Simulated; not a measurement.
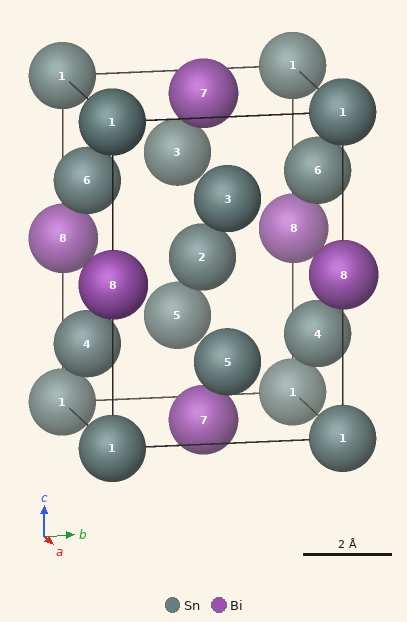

*The starting structure (spheres-only view of the cell of the calculation, seen slightly off an axis; atoms are numbered from 1 in the order of the input). An atom can appear more than once, as a periodic image.*

Run report: Sn₃Bi, geometry relaxation (part 1 of 2)

The run: geometry relaxation of Sn₃Bi (8 atoms in the cell). Method and program: DFT PBEsol, scalar-relativistic, plane waves, PAW, no spin polarisation.

The structure derives from a Materials Project entry. It belongs to a series of runs on one base structure; here: all Bi atoms moved 0.04 A in one direction; relaxed back. Figures and captions count atoms from 1; the log counts them from 0 in places.

### What the program printed
```
Engine: dft, x86_64-unknown-linux-gnu
Pseudopotentials: kind: paw
Pseudopotential: Sn, paw, valence charge 14, recommended cutoff 420 eV (normal), Sn.paw
Pseudopotential: Bi, paw, valence charge 15, recommended cutoff 420 eV (normal), Bi.paw
Functional definition: PBEsol
  exchange = pbesol_x
  correlation = pbesol_c
Crystal: 8 atoms, lattice volume = 219.009 Å³
Basis set: ecut = 420 eV, 4273 PW (Γ), exchange–correlation on 72×72×108 points (8 copies of the dense FFT grid, shifted against one another)
Bands: 69, of which v1, the nominal top of the filled ones, is band 57 counted from 1 (56 counted from 0)
Symmetry: 2 space group operations
Space group: P1 (ITA 1), of the structure as read, at distance tolerance 6.0e-5 Å
k-points: 112 of 216 (time reversal used)
Non-local potential: Sn, projectors of the file, l = 0: 2, l = 1: 2, l = 2: 2, l = 3: 2
Non-local potential: Bi, projectors of the file, l = 0: 2, l = 1: 2, l = 2: 2, l = 3: 2
PAW form: soft (Blöchl's): semilocal exchange-correlation on the pseudo side does not see the compensation charge
PAW frozen core: Sn, regenerated for the run's functional, and the local potential with it (the file was generated under x = pbe(κ = 0.804, μ = 0.2195149727645171), c = pbe(β = 0.06672455060314922))
PAW frozen core: Bi, regenerated for the run's functional, and the local potential with it (the file was generated under x = pbe(κ = 0.804, μ = 0.2195149727645171), c = pbe(β = 0.06672455060314922))
PAW one-centre angular grid: Sn, 590 points (default); XC on 64 Gauss nodes
PAW one-centre angular grid: Bi, 590 points (default); XC on 64 Gauss nodes
Initial density: superposition of atomic densities (neutral atoms: chi_scale 0, normalization atom), corrected by the library's trained network
Initial wavefunctions: pseudopotential atomic-orbital guess
Functional: x = pbesol(κ = 0.804, μ = 0.12345679012345678), c = pbesol(β = 0.046)
SCF iter   1: F=—  HF=-60182.428878 eV  |F-HF|=—  |Δ(HF+E_count)|=         —  Δρ=2.61e-3  dr2=1.20e-2  ethr=1.77e-3  ⟨swp⟩=7.2  Hψ=33973  notcnv=0
preconditioner: auto → Kerker (q_TF=auto, 2.447 Å⁻¹)  [metal: Δε(μ)=0.044 eV  Ē_g=19.213 eV  σ=0.150 eV  W_gap=0.16  n_scr=48 (ndim 8)  ℏωp=26.8 eV  f_vac=0.000  D(μ)=3.07/eV (n_scr^D=14)]
SCF iter   2: F=—  HF=-60182.424051 eV  |F-HF|=—  |Δ(HF+E_count)|=   4.83e-3  Δρ=1.14e-3  dr2=3.00e-3  ethr=1.05e-5  ⟨swp⟩=2.0  Hψ=13751  notcnv=0
SCF iter   3: F=—  HF=-60182.423092 eV  |F-HF|=—  |Δ(HF+E_count)|=   9.59e-4  Δρ=2.07e-4  dr2=2.11e-4  ethr=2.63e-6  ⟨swp⟩=2.0  Hψ=12463  notcnv=0
SCF iter   4: F=—  HF=-60182.423027 eV  |F-HF|=—  |Δ(HF+E_count)|=   6.49e-5  Δρ=3.58e-5  dr2=5.79e-6  ethr=1.85e-7  ⟨swp⟩=2.0  Hψ=8723  notcnv=0
SCF iter   5: F=—  HF=-60182.423079 eV  |F-HF|=—  |Δ(HF+E_count)|=   5.25e-5  Δρ=1.31e-5  dr2=4.11e-7  ethr=5.08e-9  ⟨swp⟩=2.0  Hψ=13650  notcnv=0
SCF iter   6: F=-60182.423079 eV  HF=-60182.423079 eV  |F-HF|=2.01e-8  |Δ(HF+E_count)|=   8.29e-8  Δρ=2.96e-6  dr2=3.71e-8  ethr=8.77e-11  ⟨swp⟩=10.1  Hψ=37489  notcnv=0
SCF 1 converged in 6 iterations: F = -60182.423079 eV  dr2 = 3.71e-8
  greatest PAW one-centre occupation: 0.991 electrons in one spin orbital (limit 2), on the Sn atom at site 1 (counted from 0), in its partial waves of l = 2
relax step   1: F+E_penalty+E_count = -60182.42307931 eV  Δ(F+E_penalty+E_count) = +0.000e0 eV  max|allowed force component| = 9.888e-2 eV/Å  Δτ_max = 0.0000 Å  P = -0.305 GPa  Ω = 219.009 Å³  (6 SCF iters, dr2 threshold 1.00e-7 eV, accepted)
Crystal: 8 atoms, lattice volume = 217.177 Å³
Basis set: ecut = 420 eV, 4229 PW (Γ), exchange–correlation on 72×72×108 points (8 copies of the dense FFT grid, shifted against one another)
Initial density: handed on by an earlier stage of this run
Initial wavefunctions: those handed on with the density
iter 1 solved again at ethr=5.26e-7 eV; its pass at ethr=3.10e-3 eV (dr2=5.99e-4 eV) is discarded
SCF iter   1: F=—  HF=-60182.441710 eV  |F-HF|=—  |Δ(HF+E_count)|=         —  Δρ=5.25e-4  dr2=6.08e-4  ethr=5.26e-7  ⟨swp⟩=2.3  Hψ=49031  notcnv=0
preconditioner: auto → Kerker (q_TF=auto, 2.450 Å⁻¹)  [metal: Δε(μ)=0.020 eV  Ē_g=19.280 eV  σ=0.150 eV  W_gap=0.08  n_scr=48 (ndim 8)  ℏωp=26.9 eV  f_vac=0.000  D(μ)=2.71/eV (n_scr^D=14)]
SCF iter   2: F=—  HF=-60182.441617 eV  |F-HF|=—  |Δ(HF+E_count)|=   9.29e-5  Δρ=3.38e-4  dr2=2.62e-4  ethr=5.26e-7  ⟨swp⟩=1.0  Hψ=7728  notcnv=0
SCF iter   3: F=—  HF=-60182.441579 eV  |F-HF|=—  |Δ(HF+E_count)|=   3.83e-5  Δρ=3.74e-5  dr2=5.21e-6  ethr=2.30e-7  ⟨swp⟩=2.4  Hψ=12225  notcnv=0
SCF iter   4: F=-60182.441577 eV  HF=-60182.441578 eV  |F-HF|=3.03e-7  |Δ(HF+E_count)|=   9.40e-7  Δρ=1.25e-5  dr2=5.45e-7  ethr=7.02e-10  ⟨swp⟩=8.0  Hψ=36070  notcnv=0
SCF 2 converged in 4 iterations: F = -60182.441577 eV  dr2 = 5.45e-7
  greatest PAW one-centre occupation: 0.991 electrons in one spin orbital (limit 2), on the Sn atom at site 5 (counted from 0), in its partial waves of l = 2
relax step   2: F+E_penalty+E_count = -60182.44157748 eV  Δ(F+E_penalty+E_count) = -1.850e-2 eV  max|allowed force component| = 6.842e-3 eV/Å  Δτ_max = 0.0287 Å  P = +0.171 GPa  Ω = 217.177 Å³  energy of the carried Pulay correction = +3.807e-4 eV  (4 SCF iters, dr2 threshold 8.00e-7 eV, accepted)
Crystal: 8 atoms, lattice volume = 218.051 Å³
Basis set: ecut = 420 eV, 4249 PW (Γ), exchange–correlation on 72×72×108 points (8 copies of the dense FFT grid, shifted against one another)
iter 1 solved again at ethr=2.50e-7 eV; its pass at ethr=3.10e-3 eV (dr2=2.85e-4 eV) is discarded
SCF iter   1: F=—  HF=-60182.444731 eV  |F-HF|=—  |Δ(HF+E_count)|=         —  Δρ=3.74e-4  dr2=2.84e-4  ethr=2.50e-7  ⟨swp⟩=2.4  Hψ=49363  notcnv=0
preconditioner: auto → Kerker (q_TF=auto, 2.449 Å⁻¹)  [metal: Δε(μ)=0.047 eV  Ē_g=19.275 eV  σ=0.150 eV  W_gap=0.17  n_scr=50 (ndim 8)  ℏωp=26.8 eV  f_vac=0.000  D(μ)=2.61/eV (n_scr^D=14)]
SCF iter   2: F=—  HF=-60182.444692 eV  |F-HF|=—  |Δ(HF+E_count)|=   3.95e-5  Δρ=2.50e-4  dr2=1.32e-4  ethr=2.49e-7  ⟨swp⟩=1.0  Hψ=7728  notcnv=0
SCF iter   3: F=—  HF=-60182.444689 eV  |F-HF|=—  |Δ(HF+E_count)|=   3.11e-6  Δρ=3.37e-5  dr2=2.73e-6  ethr=1.16e-7  ⟨swp⟩=1.2  Hψ=7767  notcnv=0
SCF iter   4: F=-60182.444688 eV  HF=-60182.444688 eV  |F-HF|=1.85e-7  |Δ(HF+E_count)|=   7.67e-7  Δρ=1.30e-5  dr2=4.86e-7  ethr=7.02e-10  ⟨swp⟩=7.7  Hψ=34413  notcnv=0
SCF 3 converged in 4 iterations: F = -60182.444688 eV  dr2 = 4.86e-7
  greatest PAW one-centre occupation: 0.991 electrons in one spin orbital (limit 2), on the Sn atom at site 3 (counted from 0), in its partial waves of l = 2
relax step   3: F+E_penalty+E_count = -60182.44468790 eV  Δ(F+E_penalty+E_count) = -3.110e-3 eV  max|allowed force component| = 3.616e-2 eV/Å  Δτ_max = 0.0117 Å  P = -0.010 GPa  Ω = 218.051 Å³  energy of the carried Pulay correction = +1.987e-4 eV  (4 SCF iters, dr2 threshold 8.00e-7 eV, accepted)
Crystal: 8 atoms, lattice volume = 217.898 Å³
iter 1 solved again at ethr=7.75e-8 eV; its pass at ethr=3.10e-3 eV (dr2=8.83e-5 eV) is discarded
SCF iter   1: F=—  HF=-60182.445767 eV  |F-HF|=—  |Δ(HF+E_count)|=         —  Δρ=1.63e-4  dr2=4.94e-5  ethr=7.75e-8  ⟨swp⟩=3.2  Hψ=42517  notcnv=0
preconditioner: auto → Kerker (q_TF=auto, 2.449 Å⁻¹)  [metal: Δε(μ)=0.020 eV  Ē_g=19.273 eV  σ=0.150 eV  W_gap=0.08  n_scr=50 (ndim 8)  ℏωp=26.9 eV  f_vac=0.000  D(μ)=2.59/eV (n_scr^D=14)]
SCF iter   2: F=—  HF=-60182.445803 eV  |F-HF|=—  |Δ(HF+E_count)|=   3.60e-5  Δρ=1.04e-4  dr2=2.10e-5  ethr=4.34e-8  ⟨swp⟩=1.0  Hψ=7728  notcnv=0
SCF iter   3: F=—  HF=-60182.445800 eV  |F-HF|=—  |Δ(HF+E_count)|=   2.84e-6  Δρ=1.23e-5  dr2=5.33e-7  ethr=1.85e-8  ⟨swp⟩=2.1  Hψ=10328  notcnv=0
SCF iter   4: F=-60182.445800 eV  HF=-60182.445800 eV  |F-HF|=2.14e-8  |Δ(HF+E_count)|=   5.24e-8  Δρ=3.23e-6  dr2=3.24e-8  ethr=7.17e-11  ⟨swp⟩=8.1  Hψ=34375  notcnv=0
SCF 4 converged in 4 iterations: F = -60182.445800 eV  dr2 = 3.24e-8
relax step   4: F+E_penalty+E_count = -60182.44580038 eV  Δ(F+E_penalty+E_count) = -1.112e-3 eV  max|allowed force component| = 4.553e-4 eV/Å  Δτ_max = 0.0100 Å  P = +0.018 GPa  Ω = 217.898 Å³  energy of the carried Pulay correction = +2.305e-4 eV  (4 SCF iters, dr2 threshold 8.17e-8 eV, accepted)
Crystal: 8 atoms, lattice volume = 217.893 Å³
Basis set: ecut = 420 eV, 4241 PW (Γ), exchange–correlation on 72×72×108 points (8 copies of the dense FFT grid, shifted against one another)
iter 1 solved again at ethr=3.81e-8 eV; its pass at ethr=3.10e-3 eV (dr2=4.35e-5 eV) is discarded
SCF iter   1: F=—  HF=-60182.445954 eV  |F-HF|=—  |Δ(HF+E_count)|=         —  Δρ=1.69e-4  dr2=4.80e-5  ethr=3.81e-8  ⟨swp⟩=3.9  Hψ=47687  notcnv=0
preconditioner: auto → Kerker (q_TF=auto, 2.449 Å⁻¹)  [metal: Δε(μ)=0.029 eV  Ē_g=19.268 eV  σ=0.150 eV  W_gap=0.11  n_scr=50 (ndim 8)  ℏωp=26.9 eV  f_vac=0.000  D(μ)=2.50/eV (n_scr^D=14)]
SCF iter   2: F=—  HF=-60182.445922 eV  |F-HF|=—  |Δ(HF+E_count)|=   3.19e-5  Δρ=1.12e-4  dr2=2.15e-5  ethr=3.81e-8  ⟨swp⟩=1.0  Hψ=7728  notcnv=0
SCF iter   3: F=—  HF=-60182.445928 eV  |F-HF|=—  |Δ(HF+E_count)|=   6.10e-6  Δρ=7.24e-6  dr2=1.07e-7  ethr=1.89e-8  ⟨swp⟩=1.0  Hψ=7728  notcnv=0
SCF iter   4: F=—  HF=-60182.446000 eV  |F-HF|=—  |Δ(HF+E_count)|=   7.25e-5  Δρ=2.06e-6  dr2=1.29e-8  ethr=9.42e-11  ⟨swp⟩=3.0  Hψ=14853  notcnv=0
SCF iter   5: F=—  HF=-60182.446000 eV  |F-HF|=—  |Δ(HF+E_count)|=   3.10e-9  Δρ=6.22e-7  dr2=1.29e-9  ethr=1.13e-11  ⟨swp⟩=2.0  Hψ=12950  notcnv=0
SCF iter   6: F=-60182.446000 eV  HF=-60182.446000 eV  |F-HF|=1.46e-11  |Δ(HF+E_count)|=  4.80e-10  Δρ=1.67e-7  dr2=7.54e-11  ethr=1.00e-12  ⟨swp⟩=5.9  Hψ=26647  notcnv=0
SCF 5 converged in 6 iterations: F = -60182.446000 eV  dr2 = 7.54e-11
relax step   5: F+E_penalty+E_count = -60182.44600034 eV  Δ(F+E_penalty+E_count) = -2.000e-4 eV  max|allowed force component| = 4.410e-4 eV/Å  Δτ_max = 0.0000 Å  P = +0.022 GPa  Ω = 217.893 Å³  energy of the carried Pulay correction = +2.315e-4 eV  (6 SCF iters, accepted)
Crystal: 8 atoms, lattice volume = 218.005 Å³
iter 1 solved again at ethr=3.41e-8 eV; its pass at ethr=3.10e-3 eV (dr2=3.89e-5 eV) is discarded
SCF iter   1: F=—  HF=-60182.446050 eV  |F-HF|=—  |Δ(HF+E_count)|=         —  Δρ=1.57e-4  dr2=4.14e-5  ethr=3.41e-8  ⟨swp⟩=3.9  Hψ=47856  notcnv=0
preconditioner: auto → Kerker (q_TF=auto, 2.449 Å⁻¹)  [metal: Δε(μ)=0.065 eV  Ē_g=19.266 eV  σ=0.150 eV  W_gap=0.23  n_scr=50 (ndim 8)  ℏωp=26.9 eV  f_vac=0.000  D(μ)=2.42/eV (n_scr^D=6)]
SCF iter   2: F=—  HF=-60182.446019 eV  |F-HF|=—  |Δ(HF+E_count)|=   3.10e-5  Δρ=1.05e-4  dr2=1.88e-5  ethr=3.41e-8  ⟨swp⟩=1.0  Hψ=7728  notcnv=0
SCF iter   3: F=—  HF=-60182.446020 eV  |F-HF|=—  |Δ(HF+E_count)|=   1.14e-6  Δρ=7.49e-6  dr2=1.10e-7  ethr=1.65e-8  ⟨swp⟩=1.0  Hψ=7728  notcnv=0
SCF iter   4: F=—  HF=-60182.446091 eV  |F-HF|=—  |Δ(HF+E_count)|=   7.09e-5  Δρ=2.41e-6  dr2=1.69e-8  ethr=9.62e-11  ⟨swp⟩=2.0  Hψ=12950  notcnv=0
SCF iter   5: F=—  HF=-60182.446091 eV  |F-HF|=—  |Δ(HF+E_count)|=   3.94e-9  Δρ=6.36e-7  dr2=1.41e-9  ethr=1.48e-11  ⟨swp⟩=2.1  Hψ=12489  notcnv=0
SCF iter   6: F=-60182.446091 eV  HF=-60182.446091 eV  |F-HF|=4.37e-11  |Δ(HF+E_count)|=  3.35e-10  Δρ=1.57e-7  dr2=5.60e-11  ethr=1.00e-12  ⟨swp⟩=5.8  Hψ=29786  notcnv=0
SCF 6 converged in 6 iterations: F = -60182.446091 eV  dr2 = 5.60e-11
relax step   6: F+E_penalty+E_count = -60182.44609095 eV  Δ(F+E_penalty+E_count) = -9.061e-5 eV  max|allowed force component| = 3.932e-4 eV/Å  Δτ_max = 0.0001 Å  P = -0.001 GPa  Ω = 218.005 Å³  energy of the carried Pulay correction = +2.082e-4 eV  (6 SCF iters, accepted)
Initial wavefunctions: pseudopotential atomic-orbital guess (no wavefunctions were taken with the density)
iter 1 solved again at ethr=1.11e-8 eV; its pass at ethr=3.10e-3 eV (dr2=1.26e-5 eV) is discarded
SCF iter   1: F=—  HF=-60182.445917 eV  |F-HF|=—  |Δ(HF+E_count)|=         —  Δρ=6.67e-5  dr2=3.82e-7  ethr=1.11e-8  ⟨swp⟩=4.0  Hψ=59047  notcnv=0
SCF iter   2: F=—  HF=-60182.445962 eV  |F-HF|=—  |Δ(HF+E_count)|=   4.47e-5  Δρ=3.41e-5  dr2=1.06e-7  ethr=3.35e-10  ⟨swp⟩=1.7  Hψ=8271  notcnv=0
SCF iter   3: F=-60182.445964 eV  HF=-60182.445964 eV  |F-HF|=2.04e-10  |Δ(HF+E_count)|=   1.54e-6  Δρ=5.86e-7  dr2=1.09e-10  ethr=1.00e-12  ⟨swp⟩=7.6  Hψ=45874  notcnv=0
SCF 7 converged in 3 iterations: F = -60182.445964 eV  dr2 = 1.09e-10
relax step   7: F+E_penalty+E_count = -60182.44596364 eV  Δ(F+E_penalty+E_count) = +1.273e-4 eV  max|allowed force component| = 3.933e-4 eV/Å  Δτ_max = 0.0000 Å  P = -0.001 GPa  Ω = 218.005 Å³  stress off target by 5.82e-2 GPa  SCF on the basis re-selected at this cell (its energy is not comparable with the rows above)  (3 SCF iters)
```

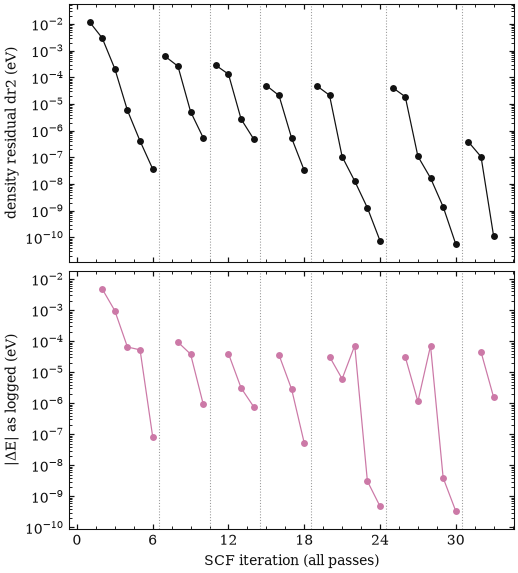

*Convergence of the self-consistent field: density residual dr2 and size of the energy change against the SCF iteration. The dotted lines part the SCF passes of the relaxation: geometry steps, rejected trials and re-solves on a re-selected basis.*

The 7 passes take 3 to 6 iterations each, 33 in all.

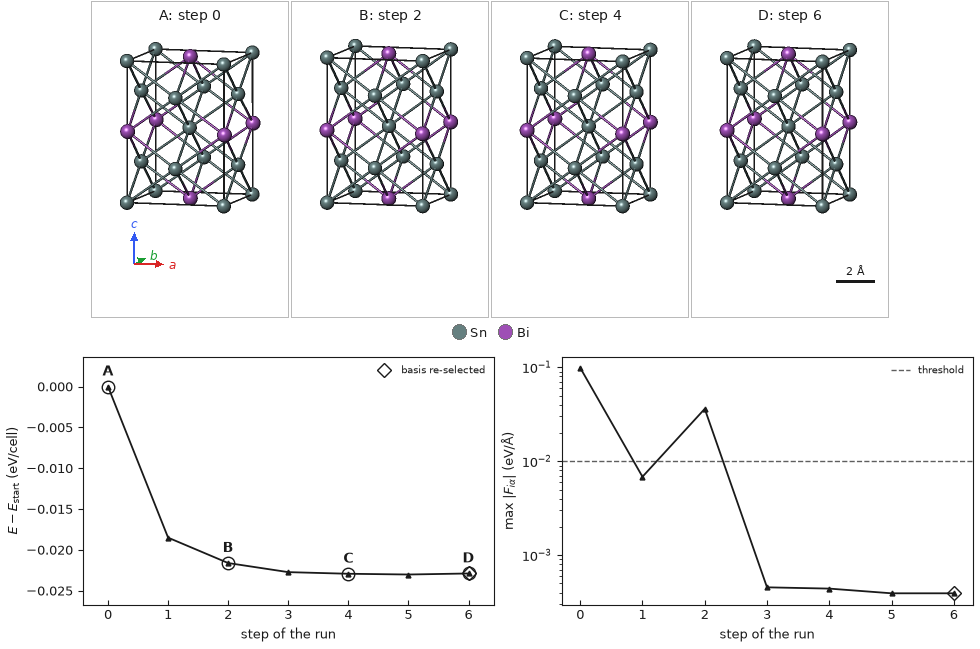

*Frames of the relaxation (ball-and-stick view of the cell of the calculation, seen slightly off an axis) above the curves, on which the letters mark them (the first geometry is step 0 here and step 1 in the log).*

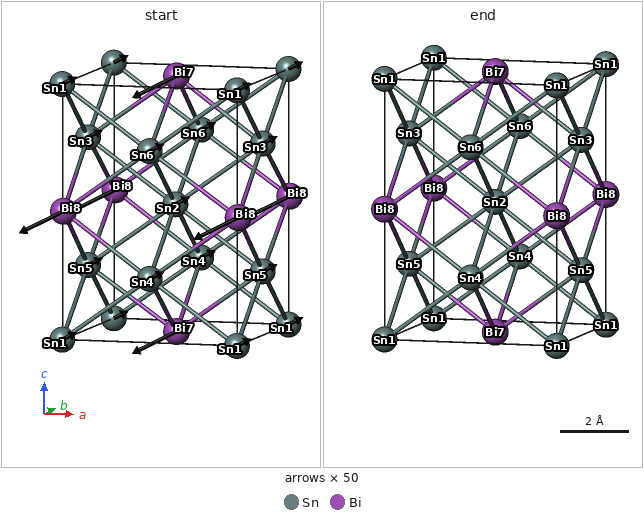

*Before (left) and after (right) the relaxation, at one scale (ball-and-stick view of the cell of the calculation, seen slightly off an axis). The black arrows give the displacements (without the part carried along by the change of the cell), magnified 50 times.*

The largest moves relative to the cell, 0.030 Å, are those of Bi7 and Bi8. Largest moves by element: Bi 0.030 Å, Sn 0.010 Å. Cell: a = b 5.370 → 5.307 Å (−1.2 %), c 7.594 → 7.743 Å (+1.9 %), γ 90.0° → 91.1°. Volume −0.5 %. Distances before and after: Sn3–Bi7 3.325 → 3.284 Å, Sn5–Bi7 3.253 → 3.285 Å, Sn3–Bi8 3.293 → 3.284 Å, Sn1–Sn3 3.289 → 3.284 Å. The space group (tolerance 0.01 Å) goes from Cm (No. 8) to Fmmm (No. 69). Over 5 geometry steps the energy falls by 23.0 meV per cell of the calculation. The largest force component goes from 0.099 to 0.00039 eV/Å. The pressure goes from −0.30 to 0.00 GPa. A last SCF at the same geometry on a re-selected plane-wave basis shifts the energy by +0.1 meV per cell of the calculation. (Atoms are counted from 1 in the order of the input.)

The PBEsol cell relaxation behind this (8 atoms in its input) took 3.8 min (wall time) on 2 threads of Intel Xeon 6975P-C (Granite Rapids), with a peak memory of 1.4 GiB. The command was `dft run input.yaml --threads 2 --pin off --max-ram 5120MiB --backend cpu --events-out ev --progress --plain --runs-dir out`. The host was shared with other jobs. The program was a development build.
